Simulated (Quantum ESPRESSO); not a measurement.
# Angle-resolved view of the (110) face of bcc W (10-atom slab), part 4 of 4

Wanted: the bands by layer, the work function or ionisation potential, and valence spectra of the (110) face of bcc W (10-atom slab). Spin–orbit coupling is left out of the bands unless a step names it.

From the literature, measured:
- Work function, clean W(110), literature thermionic value: 5.25 eV (thermionic emission (literature); single crystal used for calibration; Literature thermionic value used here to calibrate the spectrometer). Quoted in “Viable thermionic emission from graphene-covered metals”, 2012, arxiv:1204.5260.
- Band energy, binding energy below Fermi level of the Dirac-like surface resonance crossing at surface Gamma (kx = 0, ky = 0): 1.25 eV (spin-resolved time-of-flight momentum microscopy (ARPES); clean W(110) single-crystal surface; Surface resonance overlapping bulk bands, not a true gap state; crossing energy read from momentum-microscopy band sections.). “Spin texture of time-reversal symmetry invariant surface states on W(110)”, 2016, pmc:4942615.
- Work function, clean W(110): 5.22 eV (Literature experimental value quoted in the paper's theory part, without source or temperature). Quoted in “Observation of hydrogen-induced Dzyaloshinskii-Moriya interaction and reversible switching of magnetic chirality”, 2021, arxiv:2103.01166.

Quantum ESPRESSO 7.5; DFT, PBEsol, plane waves, ultrasoft GBRV pseudopotentials, scalar-relativistic.

So far, work function, upper face (eV): step 4 (planar potential and vacuum level) 4.91.

## 5. Projected DOS and spectra (continued)

Shapes are the site's partial DOS without matrix elements, which overweights lines from ligand s bands. Intensity, W L-beta5 against emission energy less the core level's binding energy, zero at the Fermi level; read off at these points:

```csv
emission energy less the core level's binding energy (eV),"intensity, W L-beta5 (% of the unpolarised maximum)"
-11.0,13.0
-10.0,16.9
-9.0,22.6
-8.0,31.3
-7.0,44.0
-6.0,60.5
-5.0,78.1
-4.0,92.8
-3.0,99.9
-2.9,100.0
-2.0,95.3
-1.0,80.1
0.0,60.5
1.0,43.0
```

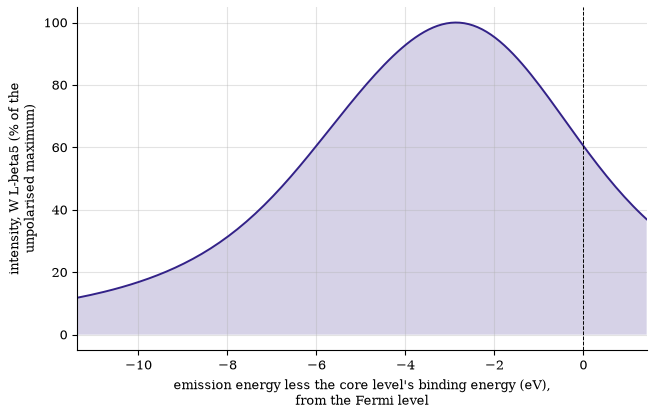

Intensity, W L-beta5, plotted against emission energy less the core level's binding energy.

Window up to -0.1 eV. Shell moments, by row:

```csv
element,shell,occupied states an atom,centre of occupied part (eV),rms width of occupied part (eV),centre up to the window's top (eV),rms width up to the window's top (eV)
W,6s,0.455,-5.557,1.998,-5.562,1.992
W,6p,0.9632,-3.549,2.274,-3.558,2.27
W,5d,4.572,-3.035,1.517,-3.044,1.511
```

Shapes are the site's partial DOS without matrix elements, which overweights lines from ligand s bands. Emission peaks, by row:

```csv
line,energy (eV),height (%)
W L-beta5,-2.851,100
```

The spectra weight each projected shell by its atomic cross section (Dirac–Hartree–Slater) and angular factor, for unpolarised light with the analyser at 45° from the beam. Broadening, on top of any smearing of the DOS itself: a Gaussian of 0.1 eV and a Lorentzian of 0.1 eV plus 0.03 times the binding energy (full widths), Fermi edge at 300 K. Each atom is damped by exp[−depth/(λ cos θ)], θ = 75° from the normal, λ from the universal curve. Curves are cut 10 eV under the photon energy, above any shell that the free atom's threshold puts out of reach, or at the lower edge of the window: 11.2 eV at 21.2 eV, 11.4 eV at 100 eV, 11.4 eV at 1486.7 eV, 11.4 eV at 2984.3 eV and 11.4 eV at 8047.8 eV. Dipole terms alone, which is rough above 3 keV; no background, satellites or final-state effects.

Share of each shell in the spectrum's area (%), by photon energy:

```csv
shell,21.2 eV,100 eV,1486.7 eV,2984.3 eV,8047.8 eV
W 6s,0.1,1.4,1.5,2.2,5.1
W 6p,0.7,1.2,1.2,1.7,3.4
W 5d,99.2,97.4,97.2,96.1,91.4
```

At the Fermi level the DOS is 6.02 states/eV a cell, and on the broadened curves W 5d holds 75 % of the total there.

## 6. Bands by layer

The bands are solved at chosen points on the fixed potential, and their plane-wave coefficients give each state's share by layer.

Contents of bands.in:

```
&control
  calculation = 'bands'
  prefix = 'pes'
  outdir = './tmp'
  pseudo_dir = './pp'
  verbosity = 'high'
/
&system
  ibrav = 0
  nat = 10
  ntyp = 1
  ecutwfc = 40.0
  ecutrho = 200.0
  occupations = 'smearing'
  nbnd = 80
  smearing = 'fd'
  degauss = 0.00367
/
&electrons
  conv_thr = 6e-08
  mixing_beta = 0.3
  electron_maxstep = 120
  mixing_mode = 'local-TF'
  diago_full_acc = .true.
/
ATOMIC_SPECIES
W 183.8400 w_pbesol_v1.2.uspp.F.UPF
CELL_PARAMETERS angstrom
 3.164999890 0.000000000 0.000000000
 1.582499940 2.237993580 0.000000000
 0.000000000 0.000000000 34.141936210
ATOMIC_POSITIONS crystal
W 0.000000000 0.000000000 0.793393370
W 0.500000000 0.000000000 0.730387630
W 0.000000000 0.000000000 0.664092760
W 0.500000000 0.000000000 0.598324520
W 0.000000000 0.000000000 0.532774840
W 0.500000000 0.000000000 0.467225160
W 0.000000000 0.000000000 0.401675480
W 0.500000000 0.000000000 0.335907240
W 0.000000000 0.000000000 0.269612370
W 0.500000000 0.000000000 0.206606630
K_POINTS crystal
38
 0.50000000 0.00000000 0.00000000 1
 0.45000000 0.00000000 0.00000000 1
 0.40000000 0.00000000 0.00000000 1
 0.35000000 0.00000000 0.00000000 1
 0.30000000 0.00000000 0.00000000 1
 0.25000000 0.00000000 0.00000000 1
 ! [... 30 more points ...]
 0.44444444 -0.44444444 0.00000000 1
 0.47222222 -0.47222222 0.00000000 1
```

Command:

```sh
$ OMP_NUM_THREADS=1 mpirun -n 4 pw.x -nk 4 -in bands.in > bands.out
```

Output:

```text
[banner, memory and clock lines left out]
Program PWSCF v.7.5 starts

          URL

     Atomic positions and unit cell read from directory:
     ./tmp/pes.save/

     Message from routine setup:
     using ibrav=0 with symmetry is DISCOURAGED, use correct ibrav instead

     G-vector sticks info

     bravais-lattice index     =            0
     lattice parameter (alat)  =       5.9810  a.u.
     unit-cell volume          =    1631.9892 (a.u.)^3
     number of atoms/cell      =           10
     number of atomic types    =            1
     number of electrons       =       140.00
     number of Kohn-Sham states=           80
     kinetic-energy cutoff     =      40.0000  Ry
     charge density cutoff     =     200.0000  Ry
     Exchange-correlation= SLA  PW   PSX  PSC
                           (   1   4  10   8   0   0   0)

     celldm(1)=   5.980983  celldm(2)=   0.000000  celldm(3)=   0.000000
     celldm(4)=   0.000000  celldm(5)=   0.000000  celldm(6)=   0.000000

     crystal axes: (cart. coord. in units of alat)
               a(1) = (   1.000000   0.000000   0.000000 )
               a(2) = (   0.500000   0.707107   0.000000 )
               a(3) = (   0.000000   0.000000  10.787342 )

     reciprocal axes: (cart. coord. in units 2 pi/alat)
               b(1) = (  1.000000 -0.707107  0.000000 )
               b(2) = (  0.000000  1.414213  0.000000 )
               b(3) = (  0.000000  0.000000  0.092701 )

     PseudoPot. # 1 for W  read from file:
     ./pp/w_pbesol_v1.2.uspp.F.UPF
     Pseudo is Ultrasoft + core correction, Zval = 14.0
     Generated by new atomic code, or converted to UPF format
     Using radial grid of  923 points,  8 beta functions with:
                l(1) =   0
                l(2) =   0
                l(3) =   0
                l(4) =   1
                l(5) =   1
                l(6) =   2
                l(7) =   2
                l(8) =   3
     Q(r) pseudized with  6 coefficients,  rinner =    1.350   1.350   1.350
                                                       1.350   1.350   1.350
                                                       1.350

     atomic species   valence    mass     pseudopotential
     W                14.00   183.84000     W ( 1.00)

      8 Sym. Ops., with inversion, found ( 4 have fractional translation)

                                    s                        frac. trans.

      isym =  1     identity

 cryst.   s( 1) = (     1          0          0      )
                  (     0          1          0      )
                  (     0          0          1      )

 cart.    s( 1) = (  1.0000000  0.0000000  0.0000000 )
                  (  0.0000000  1.0000000  0.0000000 )
                  (  0.0000000  0.0000000  1.0000000 )

      isym =  2     180 deg rotation - cart. axis [0,0,1]

 cryst.   s( 2) = (    -1          0          0      )
                  (     0         -1          0      )
                  (     0          0          1      )

 cart.    s( 2) = ( -1.0000000 -0.0000000  0.0000000 )
                  (  0.0000000 -1.0000000  0.0000000 )
                  (  0.0000000  0.0000000  1.0000000 )

      isym =  3     180 deg rotation - cart. axis [0,1,0]

 cryst.   s( 3) = (    -1          0          0      )    f =(  0.5000000 )
                  (    -1          1          0      )       (  0.0000000 )
                  (     0          0         -1      )       (  0.0000000 )

 cart.    s( 3) = ( -1.0000000 -0.0000000  0.0000000 )    f =(  0.5000000 )
                  (  0.0000000  1.0000000  0.0000000 )       (  0.0000000 )
                  (  0.0000000  0.0000000 -1.0000000 )       (  0.0000000 )

      isym =  4     180 deg rotation - cart. axis [1,0,0]

 cryst.   s( 4) = (     1          0          0      )    f =( -0.5000000 )
                  (     1         -1          0      )       (  0.0000000 )
                  (     0          0         -1      )       (  0.0000000 )

 cart.    s( 4) = (  1.0000000  0.0000000  0.0000000 )    f =( -0.5000000 )
                  (  0.0000000 -1.0000000  0.0000000 )       (  0.0000000 )
                  (  0.0000000  0.0000000 -1.0000000 )       (  0.0000000 )

      isym =  5     inversion

 cryst.   s( 5) = (    -1          0          0      )    f =(  0.5000000 )
                  (     0         -1          0      )       (  0.0000000 )
                  (     0          0         -1      )       (  0.0000000 )

 cart.    s( 5) = ( -1.0000000 -0.0000000  0.0000000 )    f =(  0.5000000 )
                  (  0.0000000 -1.0000000  0.0000000 )       (  0.0000000 )
                  (  0.0000000  0.0000000 -1.0000000 )       (  0.0000000 )

      isym =  6     inv. 180 deg rotation - cart. axis [0,0,1]

 cryst.   s( 6) = (     1          0          0      )    f =( -0.5000000 )
                  (     0          1          0      )       (  0.0000000 )
                  (     0          0         -1      )       (  0.0000000 )

 cart.    s( 6) = (  1.0000000  0.0000000  0.0000000 )    f =( -0.5000000 )
                  (  0.0000000  1.0000000  0.0000000 )       (  0.0000000 )
                  (  0.0000000  0.0000000 -1.0000000 )       (  0.0000000 )

      isym =  7     inv. 180 deg rotation - cart. axis [0,1,0]

 cryst.   s( 7) = (     1          0          0      )
                  (     1         -1          0      )
[...]
k(    3) = (   0.4000000  -0.2828426   0.0000000), wk =   0.0526316
        k(    4) = (   0.3500000  -0.2474873   0.0000000), wk =   0.0526316
        k(    5) = (   0.3000000  -0.2121320   0.0000000), wk =   0.0526316
        k(    6) = (   0.2500000  -0.1767766   0.0000000), wk =   0.0526316
        k(    7) = (   0.2000000  -0.1414213   0.0000000), wk =   0.0526316
        k(    8) = (   0.1500000  -0.1060660   0.0000000), wk =   0.0526316
        k(    9) = (   0.1000000  -0.0707107   0.0000000), wk =   0.0526316
        k(   10) = (   0.0500000  -0.0353553   0.0000000), wk =   0.0526316
[...]
cryst. coord.
[...]
k(   34) = (   0.3611111  -0.3611111   0.0000000), wk =   0.0526316
        k(   35) = (   0.3888889  -0.3888889   0.0000000), wk =   0.0526316
        k(   36) = (   0.4166667  -0.4166667   0.0000000), wk =   0.0526316
        k(   37) = (   0.4444444  -0.4444444   0.0000000), wk =   0.0526316
        k(   38) = (   0.4722222  -0.4722222   0.0000000), wk =   0.0526316

     Dense  grid:    77941 G-vectors     FFT dimensions: (  30,  24, 300)

     Smooth grid:    55707 G-vectors     FFT dimensions: (  30,  24, 270)

     Dynamical RAM for                 wfc:       8.51 MB

     Dynamical RAM for     wfc (w. buffer):       8.51 MB

     Dynamical RAM for           str. fact:       1.19 MB

     Dynamical RAM for           local pot:       0.00 MB

     Dynamical RAM for          nlocal pot:      27.66 MB

     Dynamical RAM for                qrad:       2.73 MB

     Dynamical RAM for          rho,v,vnew:       8.51 MB

     Dynamical RAM for           G-vectors:       4.88 MB

     Dynamical RAM for          h,s,v(r/c):       1.17 MB

     Dynamical RAM for          <psi|beta>:       0.32 MB

     Dynamical RAM for                 psi:      17.02 MB

     Dynamical RAM for                hpsi:      17.02 MB

     Dynamical RAM for                spsi:      17.02 MB

     Dynamical RAM for      wfcinit/wfcrot:      17.17 MB

     Dynamical RAM for           addusdens:     116.25 MB

     The potential is recalculated from file :
     ./tmp/pes.save/charge-density

     negative rho (up, down):  6.377E-01 0.000E+00
     Starting wfcs are  130 randomized atomic wfcs

     Band Structure Calculation
     Davidson diagonalization with overlap

     Computing kpt #:     1  of    10 on this pool

     Computing kpt #:     2  of    10 on this pool

     Computing kpt #:     3  of    10 on this pool

     Computing kpt #:     4  of    10 on this pool

     Computing kpt #:     5  of    10 on this pool

     Computing kpt #:     6  of    10 on this pool

     Computing kpt #:     7  of    10 on this pool

     Computing kpt #:     8  of    10 on this pool

     Computing kpt #:     9  of    10 on this pool

     Computing kpt #:    10  of    10 on this pool

     ethr =  4.29E-11,  avg # of iterations = 67.7

     End of band structure calculation

          k = 0.5000-0.3536 0.0000 (  6964 PWs)   bands (ev):

   -60.9480 -60.9480 -60.9443 -60.9443 -60.9328 -60.9328 -60.9326 -60.9326
   -60.7865 -60.7865 -25.9078 -25.9078 -25.8685 -25.8685 -25.8053 -25.8053
   -25.7286 -25.7286 -25.5547 -25.5547 -25.1600 -25.1600 -25.1149 -25.1149
   -25.0675 -25.0675 -25.0503 -25.0503 -25.0024 -25.0024 -24.7529 -24.7529
   -24.7225 -24.7225 -24.6832 -24.6832 -24.6498 -24.6498 -24.4822 -24.4822
     6.9021   6.9021   7.1322   7.1322   7.4880   7.4880   7.9315   7.9315
     8.4318   8.4318   9.5575   9.5575   9.6443   9.6443   9.7679   9.7679
     9.9669   9.9669  10.1498  10.1498  11.1270  11.1270  11.6787  11.6787
    12.4416  12.4416  13.2577  13.2577  14.0924  14.0924  14.9300  14.9300
    14.9977  14.9977  15.0939  15.0939  15.1888  15.1888  15.3271  15.3271

          k = 0.4500-0.3182 0.0000 (  7010 PWs)   bands (ev):

[...]
k = 0.4000-0.2828 0.0000 (  7000 PWs)   bands (ev):

[...]
k = 0.3500-0.2475 0.0000 (  7014 PWs)   bands (ev):

[...]
k = 0.3000-0.2121 0.0000 (  7000 PWs)   bands (ev):

[...]
k = 0.2500-0.1768 0.0000 (  6977 PWs)   bands (ev):

[...]
k = 0.2000-0.1414 0.0000 (  6970 PWs)   bands (ev):

[...]
k = 0.1500-0.1061 0.0000 (  6948 PWs)   bands (ev):

[...]
k = 0.1000-0.0707 0.0000 (  6933 PWs)   bands (ev):

[...]
k = 0.0500-0.0354 0.0000 (  6931 PWs)   bands (ev):

[...]
k = 0.0000 0.0000 0.0000 (  6947 PWs)   bands (ev):

[...]
k = 0.0000 0.0707 0.0000 (  6935 PWs)   bands (ev):

[...]
k = 0.0000 0.1414 0.0000 (  6915 PWs)   bands (ev):

[...]
k = 0.0000 0.2121 0.0000 (  6921 PWs)   bands (ev):

[...]
k = 0.0000 0.2828 0.0000 (  6897 PWs)   bands (ev):

[...]
k = 0.0000 0.3536 0.0000 (  6899 PWs)   bands (ev):

[...]
k = 0.0000 0.4243 0.0000 (  6908 PWs)   bands (ev):

[...]
k = 0.0000 0.4950 0.0000 (  6936 PWs)   bands (ev):

[...]
k = 0.0000 0.5657 0.0000 (  6958 PWs)   bands (ev):

[...]
k = 0.0000 0.6364 0.0000 (  6972 PWs)   bands (ev):

[...]
k = 0.0000 0.7071 0.0000 (  6966 PWs)   bands (ev):

[...]
k = 0.3611-0.7660 0.0000 (  6973 PWs)   bands (ev):

[...]
k = 0.3889-0.8250 0.0000 (  6969 PWs)   bands (ev):

[...]
k = 0.4167-0.8839 0.0000 (  6974 PWs)   bands (ev):

[...]
k = 0.4444-0.9428 0.0000 (  6972 PWs)   bands (ev):

[...]
k = 0.4722-1.0017 0.0000 (  6975 PWs)   bands (ev):

[...]
6.9917   6.9986   7.2117   7.2372   7.5543   7.6060   7.9821   8.0730
     8.5237   8.5534   9.5461   9.5523   9.6334   9.6572   9.7998   9.8963
     9.9927  10.0853  10.1604  10.2171  11.0301  11.1716  11.5478  11.5997
    12.2112  12.3461  12.9595  13.1143  13.7878  13.8825  14.4457  14.5047
    14.6019  14.7660  14.9853  15.2292  15.3778  15.4123  15.4703  15.4709

     XML data file, pseudopotentials, collected wavefunctions

                                        0.00s GPU  (     687 calls)
```

Run time: 2.6 min. Hardware: 4 MPI ranks of Arm Neoverse V2, shared host.

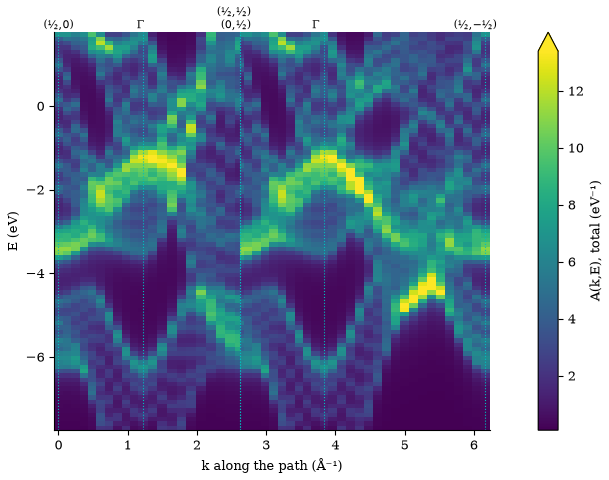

A(k,E), total over k along the path and E. Zero: Fermi level.

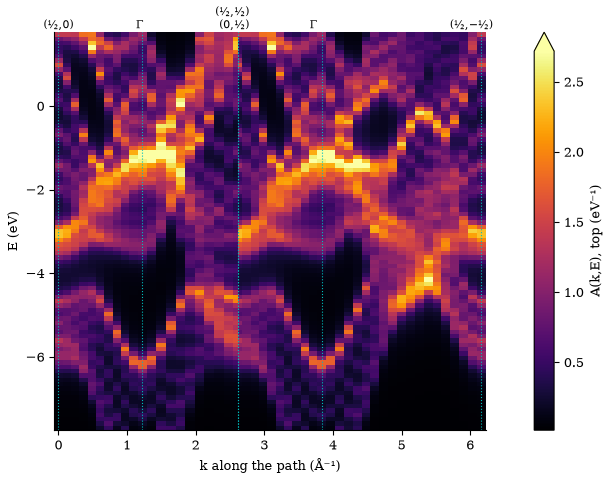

A(k,E), top over k along the path and E. Zero: Fermi level.

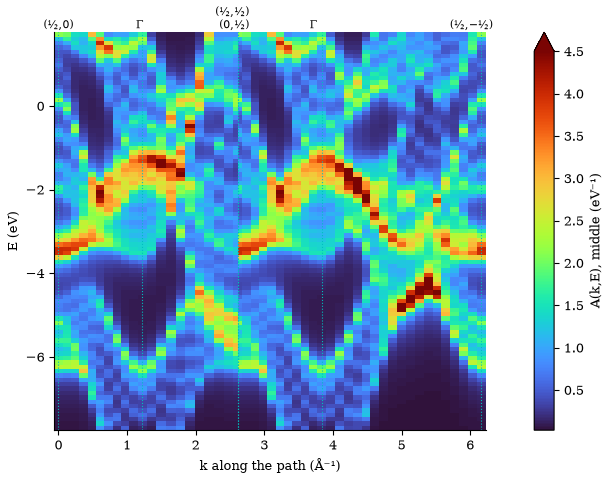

A(k,E), middle over k along the path and E. Zero: Fermi level.

Peaks of A(k,E) at the labelled points: for each region the eleven nearest the zero at most, each over 6 % of that point's highest, and the highest may be left out; weight and spread sum the levels within three half widths or 0.3 eV, so near peaks share levels. Peaks of the spectral function, the first 40 of 148 rows:

```csv
point,weight on,E (eV),A (1/eV),weight near the peak,rms spread of levels (eV)
"(½,0)",total,-6,6.468,6,0.241
"(½,0)",total,-5.62,5.799,6,0.327
"(½,0)",total,-5.18,5.437,4,0.222
"(½,0)",total,-4.68,5.105,2,0
"(½,0)",total,-3.46,11.31,8,0.154
"(½,0)",total,-1.98,4.993,2,0
"(½,0)",total,-1.44,4.957,2,0
"(½,0)",total,-0.66,4.771,2,0
"(½,0)",total,0.14,4.763,2,0
"(½,0)",total,0.98,4.954,2,0
"(½,0)",top,-5.18,1.012,0.845,0.218
"(½,0)",top,-4.68,1.402,0.588,0
"(½,0)",top,-3.1,2.335,1.816,0.181
"(½,0)",top,-3.02,2.334,1.816,0.181
"(½,0)",top,-1.98,0.84,0.314,0
"(½,0)",top,-1.44,1.138,0.473,0
"(½,0)",top,-0.68,0.952,0.399,0
"(½,0)",top,0.14,0.68,0.262,0
"(½,0)",top,0.98,1.594,0.689,0
"(½,0)",middle,-6.2,2.494,1.291,0.093
"(½,0)",middle,-5.62,1.762,1.725,0.299
"(½,0)",middle,-5.18,2.081,1.458,0.219
"(½,0)",middle,-4.7,0.805,0.232,0
"(½,0)",middle,-3.46,4.083,2.863,0.142
"(½,0)",middle,-1.98,1.8,0.758,0
"(½,0)",middle,-1.44,1.249,0.481,0
"(½,0)",middle,-0.66,1.186,0.478,0
"(½,0)",middle,0.14,2.189,0.976,0
"(½,0)",middle,0.98,0.624,0.181,0
Γ,total,-6.22,6.954,4,0.085
Γ,total,-3.46,5.026,3,0.115
Γ,total,-3.02,3.785,4,0.298
Γ,total,-2.64,3.551,3,0.301
Γ,total,-2.24,4.029,4,0.321
Γ,total,-1.22,13.08,11,0.222
Γ,total,-0.38,4.341,2,0.087
Γ,total,0.42,4.138,3,0.183
Γ,total,0.68,3.59,3,0.183
Γ,total,1.18,3.406,3,0.194
Γ,total,1.62,6.621,4,0.101
```

States with weight above 0.08 nearest the zero at (½,0) of the zone, within the window kept, -8.0 to 1.7 eV (levels that the program groups as degenerate share a row):

```csv
E (eV),"weight, total","weight, top","weight, middle"
-3.55,2.00,0.15,0.94
-3.47,2.00,0.26,0.55
-3.34,2.00,0.20,0.91
-3.14,2.00,0.63,0.47
-2.96,2.00,0.73,0.18
-1.98,2.00,0.31,0.76
-1.43,2.00,0.47,0.48
-0.67,2.00,0.40,0.48
0.15,2.00,0.26,0.98
0.98,2.00,0.69,0.18
```

States with weight above 0.08 nearest the zero at Γ of the zone, within the window kept, -8.0 to 1.7 eV (levels that the program groups as degenerate share a row):

```csv
E (eV),"weight, total","weight, top","weight, middle"
-1.17,2.00,0.85,0.05
-1.14,1.00,0.08,0.51
-1.05,1.00,0.19,0.26
-0.86,1.00,0.23,0.12
-0.41,1.00,0.29,0.32
-0.24,1.00,0.21,0.41
0.25,1.00,0.23,0.32
0.44,1.00,0.39,0.05
0.70,1.00,0.27,0.23
1.16,1.00,0.16,0.27
```

States with weight above 0.08 nearest the zero at (½,½) of the zone, within the window kept, -8.0 to 1.7 eV (levels that the program groups as degenerate share a row):

```csv
E (eV),"weight, total","weight, top","weight, middle"
-3.55,2.00,0.15,0.94
-3.47,2.00,0.26,0.55
-3.34,2.00,0.20,0.91
-3.14,2.00,0.63,0.47
-2.96,2.00,0.73,0.18
-1.98,2.00,0.31,0.76
-1.43,2.00,0.47,0.48
-0.67,2.00,0.40,0.48
0.15,2.00,0.26,0.98
0.98,2.00,0.69,0.18
```

## 7. What came out

```json
{
  "work function": "4.91 eV",
  "W 5d centre of the filled part above −10 eV, from the plotted curve, middle": "-3.17 eV",
  "W 5d centre of the filled part above −10 eV, from the plotted curve, layer 3": "-3.14 eV",
  "W 5d centre of the filled part above −10 eV, from the plotted curve, layer 1": "-2.47 eV"
}
```

**Reading.** The Fermi level of the (110) face of bcc W (10-atom slab) lies 4.91 eV below the vacuum. Only the strongest levels a point were stored, too few to count surface states. At 21.2 eV the valence spectrum has its highest listed peaks within 10.8 eV at 0.2 eV (W 5d), 1.9 eV (W 5d), 3.1 eV (W 5d) and 4.6 eV (W 5d). At 1486.7 eV the valence spectrum has its highest listed peaks within 11 eV at 0.2 eV (W 5d), 2.0 eV (W 5d), 3.2 eV (W 5d) and 4.6 eV (W 5d). The shell named is the one with most of the intensity, cross sections included, not always the one with most states there. Against experiment, the work function is 4.91 eV here and 5.25 eV measured (quoted in “Viable thermionic emission from graphene-covered metals”, 2012, arxiv:1204.5260), 0.34 eV lower in the calculation. Papers on this face give 5.22 to 5.25 eV, so a single measurement carries that much doubt. Small or evenly spaced maxima in the DOS and spectra can be ripples of the k-mesh or the slab's few quantum-well levels. Spin–orbit coupling is left out, which matters for the heavy atoms here.

[Logs are printed without paths, hosts, clocks, repeated set-up lines and the standing remarks that a program may print on its own settings, such as how far it seeks lower states.]

[Hosts, paths, dates, database ids (printed as entryN), source tags and the programs' standing remarks are cut or masked in the printed files.]

[Maps of the electrostatic potential energy from the unnamed code leave out the sawtooth potential of an applied field or a dipole correction, so their vacuum need not be flat; work functions include it.]
